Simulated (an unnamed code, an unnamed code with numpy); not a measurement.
# SiC (Moissanite 3C): Seebeck coefficient, 900 K against p-type doping, fitted and tested on a withheld row

System: SiC (Moissanite 3C), 1 Si and 1 C in the cell, space group F-43m. Cell as run: a = 3.082, b = 3.082, c = 3.082 Å, angles 60.0, 60.0, 60.0°, 2 atoms. From the study “Band extrema and thermoelectric coefficients of SiC (Moissanite 3C)”.

Method: DFT PBE, scalar-relativistic, plane waves, PAW (unnamed code). Settings shared by all rows: cutoff 420 eV, Gaussian occupations. Semilocal functionals usually give gaps that are too small, and light masses that are too light along with them. The cell is held at the given size, where this functional leaves a pressure of 3.3 GPa; gaps, masses and elastic constants belong to that cell. Without spin–orbit coupling the valence top is threefold; the coupling would split off one band and change the heavy-hole masses.

Boltzmann transport in rigid bands with a constant relaxation time, without phonon drag. Mean of the diagonal.

The table, with one value held back:

```
p-type doping (cm⁻³)  Seebeck coefficient, 900 K (μV/K)
            1.000e17                              598.9
            1.000e18                              757.8
            3.000e18                                  ?
            1.000e19                              564.9
            3.000e19                              470.5
            1.000e20                              367.5
            3.000e20                              275.0
            1.000e21                              179.0
```

What Seebeck coefficient, 900 K should the row at p-type doping = 3.000e18 cm⁻³ hold? Fit a suitable law to the other rows.

**Law.** For a non-degenerate semiconductor the Seebeck coefficient moves by (k/e) ln 10 = 198 μV/K for each decade of carriers, a straight line in log10 n. Only rows with |S| over 200 μV/K (a picked bound, near the onset of degeneracy) and past any maximum of |S| are used. In symbols, S = c0 + c1 log10 n, with Seebeck coefficient, 900 K in μV/K.

**Fit.** Least squares on 4 rows: the means are 19.7385 for log10 n and 419.475 for the value; the sums about the means are Sxx = 1.22753 and Sxy = -241.026. So c1 = Sxy/Sxx = -196.35 and c0 = 419.475 − c1 × 19.7385 = 4295.13.

```csv
p-type doping (cm⁻³),log10 n,computed,fit,computed − fit
1.000e19,19,564.9,564.48,0.42
3.000e19,19.477,470.5,470.82,-0.32
1.000e20,20,367.5,368.13,-0.63
3.000e20,20.477,275.0,274.47,0.53
```

The slope is -196 μV/K a decade, 99 % of the non-degenerate 198.

**Prediction.** At p-type doping = 3.000e18 cm⁻³, log10 n = 18.477, so the law predicts 667.17 μV/K. The computed value is 668.0 μV/K, 0.83 above the prediction (0.1 % of it). The row lies beyond the fitted rows, so this is an extrapolation. The miss is 1.7 times the rms residual of the fit, 0.49.

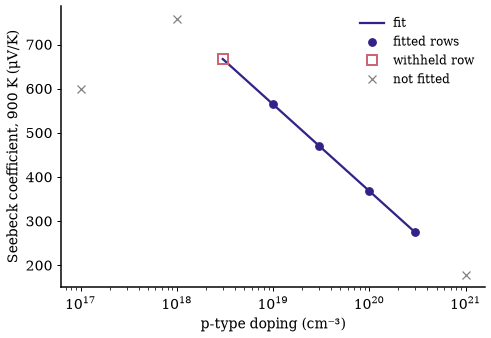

The rows, the fitted law and the withheld row.

Measured cost of this study's runs, whether or not they are used above (unnamed code, PBE, SiC, 2 atoms, cutoff 420 eV), all on 4 threads of Arm Neoverse V1, shared host:

| run | k-mesh | dense mesh | wall time |
| --- | --- | --- | --- |
| SCF | 8×8×8 | – | 0.93 s |
| SCF | 10×10×10 | – | 0.58 s |
| SCF, dense-mesh levels and bands, from a saved state | 10×10×10 | 20×20×20 | 1.8 s |
| SCF and states at listed k-points, from a saved state | 10×10×10 | – | 1.1 s |

[Launcher and loader lines and one remark on files are left out of these logs.]

[Logs are printed without paths, hosts, clocks, repeated set-up lines and the standing remarks that a program may print on its own settings, such as how far it seeks lower states.]

[Hosts, paths, dates, database ids (printed as entryN), source tags and the programs' standing remarks are cut or masked in the printed files.]
